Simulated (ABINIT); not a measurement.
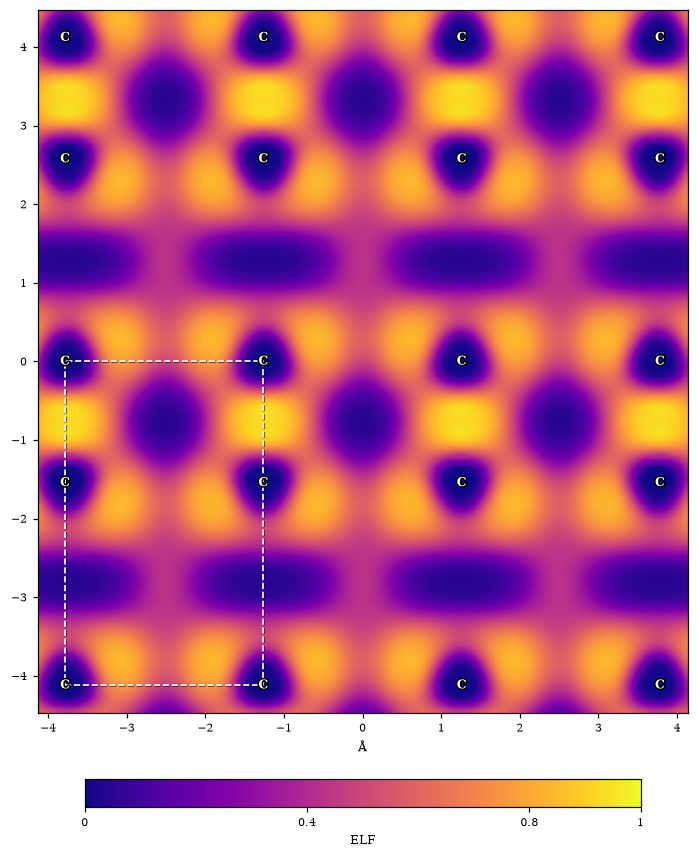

*C. Electron localisation function on the (010) plane of the conventional cell.*

Space group P6₃/mmc.

Theory: Kohn-Sham DFT of a periodic cell, PBE, SG15 NC PBE v1.2 (ABINIT).

Read the bonding off the picture.

Atoms in the plane: C. Atoms just off the plane (C, 0.7 Å away) can leave unmarked features too. C–C (1.54 Å): the ELF peaks at about 0.95 between the atoms, as expected for a shared electron pair.

A run of the PBE single point behind this (4 atoms in its input) took 34 s (wall time) on one thread of Arm Neoverse V1. Launch command: `abinit run.abi > log 2>&1`. The host was shared, so the time is rough.
